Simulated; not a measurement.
## Ga2H4Cl2O2: molecular dynamics (part 1 of 2)

System: Ga2H4Cl2O2, SMILES [Cl][GaH-]1[OH+][GaH-]([Cl])[OH+]1.
Method: RKS BLYP/6-31G*.

The geometry comes from this level: PBE0-D4/def2-TZVP. Figures and captions count atoms from 1; the log counts them from 0 in places.

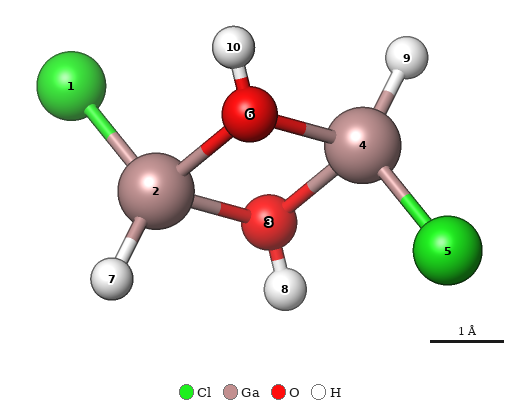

Fig. 1: The structure as given in the input (ball-and-stick view, seen at a tilt; atoms are numbered from 1 in the order of the input). Sticks mark near contacts.

### Input file
```yaml
crystal:
  periodic: [false, false, false]
  atoms:
    - {symbol: Cl, position_ang: [1.488093, 0.100437, 2.630269]}
    - {symbol: Ga, position_ang: [1.231020, -0.540481, 0.588890]}
    - {symbol: O, position_ang: [-0.622640, -1.058293, 0.330625]}
    - {symbol: Ga, position_ang: [-1.231028, 0.540396, -0.588384]}
    - {symbol: Cl, position_ang: [-1.490948, -0.099214, -2.629765]}
    - {symbol: O, position_ang: [0.623068, 1.057446, -0.331685]}
    - {symbol: H, position_ang: [2.241771, -1.444787, -0.154945]}
    - {symbol: H, position_ang: [-0.796457, -1.888449, -0.121090]}
    - {symbol: H, position_ang: [-2.240368, 1.444836, 0.157288]}
    - {symbol: H, position_ang: [0.797509, 1.888109, 0.118806]}
basis:
  gaussian: {orbitals: "6-31G*"}
hamiltonian: {xc: {name: BLYP}}
md: {timestep: 2 fs, n_steps: 50, ensemble: nve, temperature: 1000, initial_velocities: maxwell_boltzmann, seed: 713}
```

Run on 4 threads of Intel Xeon @ 2.50GHz, 31 GiB of memory available, shared host.

Launched with:
```bash
dft run in.yaml --threads 4 --pin off --events-out ev --progress --plain --max-ram 11315MiB
```

### Output
```
Functional definition: BLYP
  name "BLYP"
  cite "Becke, Phys. Rev. A 38, 3098 (1988) doi:10.1103/PhysRevA.38.3098"
  cite "Lee, Yang & Parr, Phys. Rev. B 37, 785 (1988) doi:10.1103/PhysRevB.37.785"
  parameter beta = 0.0042
  parameter a = 0.04918
  parameter b = 0.132
  parameter c = 0.2533
  parameter d = 0.349
  exchange = b88_x(beta = beta)
  correlation = lyp_c(a = a, b = b, c = c, d = d)
1692 factors; their error is unknown
mean field evaluation 1: about -133940.2495 eV, gradient 9.0e1 eV
mean field evaluation 2: about -133881.2755 eV, gradient 2.0e2 eV
mean field evaluation 4: about -133952.6769 eV, gradient 1.5e1 eV
mean field evaluation 8: about -133953.0454 eV, gradient 2.1e-1 eV
mean field evaluation 16: about -133953.0057 eV, gradient 7.4e-5 eV
mean field -133953.00568335 eV, -4922.6821622549 hartree, gradient 7.4e-5 eV, S^2 0.000000; 0 other end points of the search recorded, 0 dependent functions left out
the calculation of the forces begins
reference -133953.00612447 eV, -4922.6821784655 hartree; 58, 58 occupied and 88, 88 virtual orbitals, 1692 factors
md step     0: t =     0.00 fs  T =  1000.0 K  F+E_penalty+E_count = -133953.00568335 eV  E_kin = 1.034080 eV  conserved = -133951.97160336 eV  (27 SCF iters)
these checks for a lower state are left out or cut short: starts, cluster_reference, orbital_swaps, neighbouring_geometries, increment
1692 factors; their error is unknown
mean field -133952.74016512 eV, -4922.6724046397 hartree, gradient 2.5e-5 eV, S^2 0.000000; 0 other end points of the search recorded, 0 dependent functions left out
the calculation of the forces begins
reference -133952.74060745 eV, -4922.6724208950 hartree; 58, 58 occupied and 88, 88 virtual orbitals, 1692 factors
md step     1: t =     2.00 fs  T =   843.6 K  F+E_penalty+E_count = -133952.74016512 eV  E_kin = 0.872360 eV  conserved = -133951.86780560 eV  (29 SCF iters)
[... from here on the SCF iterations and repeated set-up lines of each step are left out, up to the last step ...]
md step     2: t =     4.00 fs  T =   757.2 K  F+E_penalty+E_count = -133952.65062358 eV  E_kin = 0.783005 eV  conserved = -133951.86761844 eV  (29 SCF iters)
md step     3: t =     6.00 fs  T =   733.0 K  F+E_penalty+E_count = -133952.71445832 eV  E_kin = 0.758008 eV  conserved = -133951.95645045 eV  (31 SCF iters)
md step     4: t =     8.00 fs  T =   642.9 K  F+E_penalty+E_count = -133952.49401182 eV  E_kin = 0.664773 eV  conserved = -133951.82923834 eV  (30 SCF iters)
md step     5: t =    10.00 fs  T =   723.5 K  F+E_penalty+E_count = -133952.55361567 eV  E_kin = 0.748115 eV  conserved = -133951.80550070 eV  (30 SCF iters)
md step     6: t =    12.00 fs  T =   489.2 K  F+E_penalty+E_count = -133952.25703438 eV  E_kin = 0.505871 eV  conserved = -133951.75116359 eV  (30 SCF iters)
md step     7: t =    14.00 fs  T =   692.8 K  F+E_penalty+E_count = -133952.55745246 eV  E_kin = 0.716407 eV  conserved = -133951.84104588 eV  (30 SCF iters)
md step     8: t =    16.00 fs  T =   547.9 K  F+E_penalty+E_count = -133952.17576538 eV  E_kin = 0.566617 eV  conserved = -133951.60914887 eV  (31 SCF iters)
md step     9: t =    18.00 fs  T =   836.4 K  F+E_penalty+E_count = -133952.62580851 eV  E_kin = 0.864911 eV  conserved = -133951.76089778 eV  (30 SCF iters)
md step    10: t =    20.00 fs  T =   520.7 K  F+E_penalty+E_count = -133952.20477533 eV  E_kin = 0.538443 eV  conserved = -133951.66633257 eV  (31 SCF iters)
md step    11: t =    22.00 fs  T =   721.8 K  F+E_penalty+E_count = -133952.47231653 eV  E_kin = 0.746439 eV  conserved = -133951.72587763 eV  (30 SCF iters)
md step    12: t =    24.00 fs  T =   562.1 K  F+E_penalty+E_count = -133952.33215826 eV  E_kin = 0.581290 eV  conserved = -133951.75086846 eV  (36 SCF iters)
md step    13: t =    26.00 fs  T =   672.6 K  F+E_penalty+E_count = -133952.63817689 eV  E_kin = 0.695497 eV  conserved = -133951.94268022 eV  (31 SCF iters)
md step    14: t =    28.00 fs  T =   614.5 K  F+E_penalty+E_count = -133952.48304259 eV  E_kin = 0.635410 eV  conserved = -133951.84763215 eV  (31 SCF iters)
md step    15: t =    30.00 fs  T =   576.5 K  F+E_penalty+E_count = -133952.43065646 eV  E_kin = 0.596169 eV  conserved = -133951.83448753 eV  (29 SCF iters)
md step    16: t =    32.00 fs  T =   723.1 K  F+E_penalty+E_count = -133952.68300364 eV  E_kin = 0.747707 eV  conserved = -133951.93529642 eV  (31 SCF iters)
md step    17: t =    34.00 fs  T =   673.5 K  F+E_penalty+E_count = -133952.39612415 eV  E_kin = 0.696431 eV  conserved = -133951.69969288 eV  (30 SCF iters)
md step    18: t =    36.00 fs  T =   850.7 K  F+E_penalty+E_count = -133952.56267736 eV  E_kin = 0.879682 eV  conserved = -133951.68299526 eV  (31 SCF iters)
md step    19: t =    38.00 fs  T =   517.0 K  F+E_penalty+E_count = -133952.14641673 eV  E_kin = 0.534575 eV  conserved = -133951.61184151 eV  (31 SCF iters)
md step    20: t =    40.00 fs  T =   782.4 K  F+E_penalty+E_count = -133952.50558008 eV  E_kin = 0.809088 eV  conserved = -133951.69649195 eV  (30 SCF iters)
md step    21: t =    42.00 fs  T =   509.7 K  F+E_penalty+E_count = -133952.12142757 eV  E_kin = 0.527053 eV  conserved = -133951.59437460 eV  (36 SCF iters)
md step    22: t =    44.00 fs  T =   703.5 K  F+E_penalty+E_count = -133952.60664421 eV  E_kin = 0.727519 eV  conserved = -133951.87912545 eV  (31 SCF iters)
md step    23: t =    46.00 fs  T =   440.2 K  F+E_penalty+E_count = -133952.22859228 eV  E_kin = 0.455153 eV  conserved = -133951.77343939 eV  (31 SCF iters)
md step    24: t =    48.00 fs  T =   564.9 K  F+E_penalty+E_count = -133952.39576796 eV  E_kin = 0.584148 eV  conserved = -133951.81161984 eV  (31 SCF iters)
md step    25: t =    50.00 fs  T =   536.8 K  F+E_penalty+E_count = -133952.40458355 eV  E_kin = 0.555115 eV  conserved = -133951.84946860 eV  (31 SCF iters)
md step    26: t =    52.00 fs  T =   666.5 K  F+E_penalty+E_count = -133952.66255082 eV  E_kin = 0.689217 eV  conserved = -133951.97333333 eV  (30 SCF iters)
md step    27: t =    54.00 fs  T =   622.6 K  F+E_penalty+E_count = -133952.52515634 eV  E_kin = 0.643812 eV  conserved = -133951.88134458 eV  (29 SCF iters)
md step    28: t =    56.00 fs  T =   589.4 K  F+E_penalty+E_count = -133952.48322549 eV  E_kin = 0.609455 eV  conserved = -133951.87377002 eV  (29 SCF iters)
md step    29: t =    58.00 fs  T =   690.9 K  F+E_penalty+E_count = -133952.68272432 eV  E_kin = 0.714436 eV  conserved = -133951.96828867 eV  (30 SCF iters)
md step    30: t =    60.00 fs  T =   608.1 K  F+E_penalty+E_count = -133952.39760897 eV  E_kin = 0.628801 eV  conserved = -133951.76880824 eV  (30 SCF iters)
md step    31: t =    62.00 fs  T =   717.9 K  F+E_penalty+E_count = -133952.49617929 eV  E_kin = 0.742411 eV  conserved = -133951.75376855 eV  (30 SCF iters)
md step    32: t =    64.00 fs  T =   423.6 K  F+E_penalty+E_count = -133952.12539219 eV  E_kin = 0.438026 eV  conserved = -133951.68736654 eV  (30 SCF iters)
md step    33: t =    66.00 fs  T =   663.1 K  F+E_penalty+E_count = -133952.47802196 eV  E_kin = 0.685747 eV  conserved = -133951.79227495 eV  (29 SCF iters)
md step    34: t =    68.00 fs  T =   438.7 K  F+E_penalty+E_count = -133951.94858281 eV  E_kin = 0.453655 eV  conserved = -133951.49492748 eV  (35 SCF iters)
md step    35: t =    70.00 fs  T =   776.6 K  F+E_penalty+E_count = -133952.38965158 eV  E_kin = 0.803103 eV  conserved = -133951.58654828 eV  (35 SCF iters)
md step    36: t =    72.00 fs  T =   384.7 K  F+E_penalty+E_count = -133951.89093240 eV  E_kin = 0.397816 eV  conserved = -133951.49311613 eV  (30 SCF iters)
md step    37: t =    74.00 fs  T =   725.8 K  F+E_penalty+E_count = -133952.32051143 eV  E_kin = 0.750501 eV  conserved = -133951.57001060 eV  (30 SCF iters)
md step    38: t =    76.00 fs  T =   471.9 K  F+E_penalty+E_count = -133952.06651286 eV  E_kin = 0.488016 eV  conserved = -133951.57849720 eV  (35 SCF iters)
md step    39: t =    78.00 fs  T =   652.4 K  F+E_penalty+E_count = -133952.59183733 eV  E_kin = 0.674664 eV  conserved = -133951.91717300 eV  (29 SCF iters)
md step    40: t =    80.00 fs  T =   422.7 K  F+E_penalty+E_count = -133952.23664408 eV  E_kin = 0.437067 eV  conserved = -133951.79957679 eV  (30 SCF iters)
md step    41: t =    82.00 fs  T =   515.6 K  F+E_penalty+E_count = -133952.36096267 eV  E_kin = 0.533125 eV  conserved = -133951.82783791 eV  (29 SCF iters)
md step    42: t =    84.00 fs  T =   526.2 K  F+E_penalty+E_count = -133952.43393889 eV  E_kin = 0.544140 eV  conserved = -133951.88979901 eV  (30 SCF iters)
md step    43: t =    86.00 fs  T =   618.8 K  F+E_penalty+E_count = -133952.58900836 eV  E_kin = 0.639861 eV  conserved = -133951.94914754 eV  (29 SCF iters)
md step    44: t =    88.00 fs  T =   617.5 K  F+E_penalty+E_count = -133952.50039021 eV  E_kin = 0.638493 eV  conserved = -133951.86189724 eV  (29 SCF iters)
md step    45: t =    90.00 fs  T =   559.5 K  F+E_penalty+E_count = -133952.42485594 eV  E_kin = 0.578537 eV  conserved = -133951.84631912 eV  (29 SCF iters)
md step    46: t =    92.00 fs  T =   706.4 K  F+E_penalty+E_count = -133952.67503733 eV  E_kin = 0.730423 eV  conserved = -133951.94461477 eV  (31 SCF iters)
md step    47: t =    94.00 fs  T =   598.5 K  F+E_penalty+E_count = -133952.31058170 eV  E_kin = 0.618903 eV  conserved = -133951.69167877 eV  (30 SCF iters)
md step    48: t =    96.00 fs  T =   757.0 K  F+E_penalty+E_count = -133952.46507495 eV  E_kin = 0.782764 eV  conserved = -133951.68231065 eV  (30 SCF iters)
md step    49: t =    98.00 fs  T =   389.0 K  F+E_penalty+E_count = -133952.01443602 eV  E_kin = 0.402275 eV  conserved = -133951.61216075 eV  (31 SCF iters)
these checks for a lower state are left out or cut short: starts, cluster_reference, orbital_swaps, neighbouring_geometries, increment
1692 factors; their error is unknown
mean field -133952.33010348 eV, -4922.6573351526 hartree, gradient 1.6e-5 eV, S^2 0.000000; 0 other end points of the search recorded, 0 dependent functions left out
the calculation of the forces begins
reference -133952.33054784 eV, -4922.6573514823 hartree; 58, 58 occupied and 88, 88 virtual orbitals, 1692 factors
1692 factors; their error is unknown
mean field evaluation 416: about -133952.3301 eV, gradient 1.6e-5 eV
mean field -133952.33010348 eV, -4922.6573351526 hartree, gradient 1.6e-5 eV, S^2 0.000000; 1 other end points of the search recorded, 0 dependent functions left out
the calculation of the forces begins
reference -133952.33054784 eV, -4922.6573514823 hartree; 58, 58 occupied and 88, 88 virtual orbitals, 1692 factors
md step    50: t =   100.00 fs  T =   615.0 K  F+E_penalty+E_count = -133952.33010348 eV  E_kin = 0.635993 eV  conserved = -133951.69411006 eV  (30 SCF iters)
```

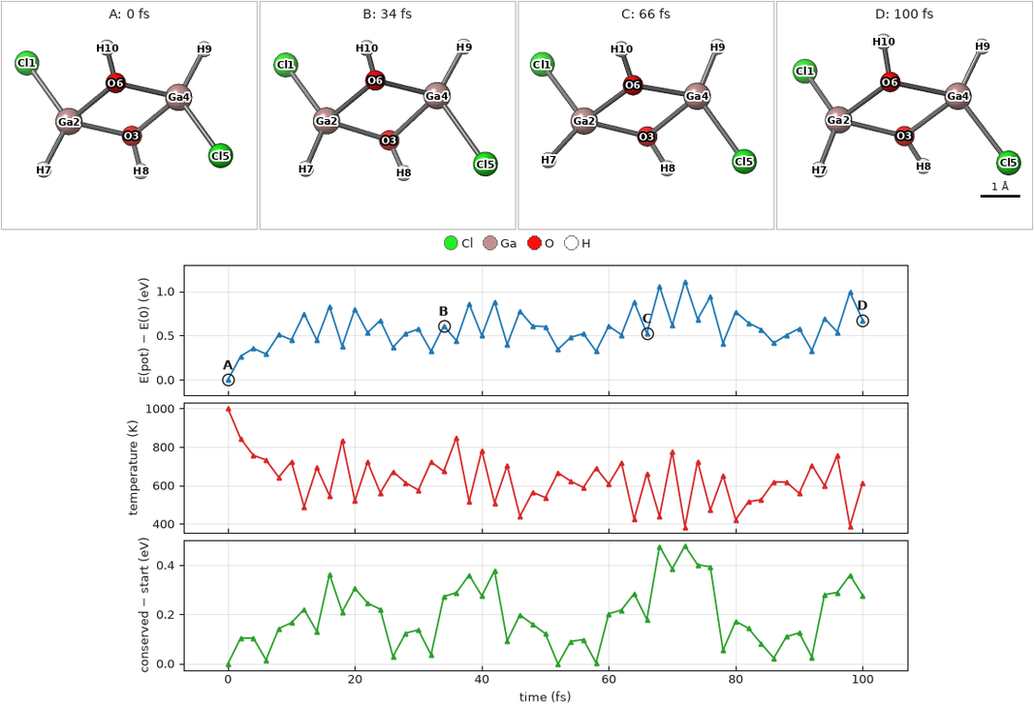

Fig. 2: Frames of the molecular dynamics (ball-and-stick, seen at a tilt) above the curves, on which the letters mark them. The trajectory kept here has 51 frames over 100 fs. The temperature starts at 1000 K, ranges from 385 to 1000 K and averages 588 K over the second half. The potential energy ends 0.676 eV above its first value. The conserved quantity stays within 0.48 eV. After an unweighted best fit of the last frame on the first, the root-mean-square displacement is 0.30 Å, and Cl5 has moved furthest (0.61 Å).

```
Total energy: -133952.33054784 eV, -4922.6573514823 hartree
Atom 0 at     1.269336    -0.226322     2.740640 Å, force     0.093278     0.394219     1.757546 eV/Å
Atom 1 at     1.421343    -0.450488     0.676200 Å, force    -0.448071     0.142895    -2.585889 eV/Å
Atom 2 at    -0.419725    -0.973442     0.199148 Å, force    -1.019805     1.417086     0.086779 eV/Å
Atom 3 at    -1.207813     0.676201    -0.716464 Å, force     2.156128    -1.438920    -0.077919 eV/Å
Atom 4 at    -1.876553    -0.381325    -2.549470 Å, force     0.115773     0.145074    -0.077611 eV/Å
Atom 5 at     0.811591     1.280581    -0.418111 Å, force    -0.390063     1.364395     1.885670 eV/Å
Atom 6 at     2.399168    -1.265688    -0.219838 Å, force     0.278223     0.070556     0.138867 eV/Å
Atom 7 at    -0.874916    -1.704882    -0.239195 Å, force     0.262899    -0.835381    -0.258018 eV/Å
Atom 8 at    -2.078744     1.716276    -0.151370 Å, force    -0.939348     1.065880     0.707631 eV/Å
Atom 9 at     0.828314     2.160421     0.183585 Å, force    -0.109014    -2.325804    -1.577056 eV/Å
Dipole moment:     0.063597     0.200822     0.185355 e Å
```

### Trajectory as extended XYZ (Å, eV, eV/Å), 20 of the 51 frames kept, from step=0 to step=50
```
10
Properties=species:S:1:pos:R:3:forces:R:3 step=0 time_fs=0.0 energy=-133953.00568 temperature=1000.0
Cl    1.4881    0.1004    2.6303    0.1239   0.1950   0.7096
Ga    1.2310   -0.5405    0.5889    0.6412  -0.4652  -0.1442
O    -0.6226   -1.0583    0.3306   -0.2603   0.1909   0.7454
Ga   -1.2310    0.5404   -0.5884   -0.6411   0.4653   0.1455
Cl   -1.4909   -0.0992   -2.6298   -0.1248  -0.1948  -0.7100
O     0.6231    1.0574   -0.3317    0.2599  -0.1923  -0.7454
H     2.2418   -1.4448   -0.1549    0.1520  -0.1203  -0.0879
H    -0.7965   -1.8884   -0.1211   -0.1452  -0.8370  -0.4948
H    -2.2404    1.4448    0.1573   -0.1517   0.1198   0.0877
H     0.7975    1.8881    0.1188    0.1461   0.8386   0.4943
10
Properties=species:S:1:pos:R:3:forces:R:3 step=3 time_fs=6.0 energy=-133952.71446 temperature=733.0
Cl    1.4699    0.0611    2.6115    0.1458   0.4788   1.5759
Ga    1.2373   -0.5315    0.6077    0.2925   0.0203  -0.8574
O    -0.6460   -1.0279    0.3054    0.7460  -0.6975   1.1354
Ga   -1.2172    0.5513   -0.5798   -1.6408   1.1748   0.1682
Cl   -1.5211   -0.1373   -2.6483   -0.0803   0.1257  -0.1209
O     0.6550    1.1107   -0.3677   -0.1382  -1.5711  -1.2362
H     2.3637   -1.3668   -0.0381    0.0110  -0.2254  -0.2777
H    -0.5865   -1.8945   -0.1164   -0.5242  -0.6236  -0.6406
H    -2.3122    1.3659    0.4180    0.8737  -0.4999  -0.9510
H     0.7115    1.9097    0.1262    0.3145   1.8178   1.2042
```
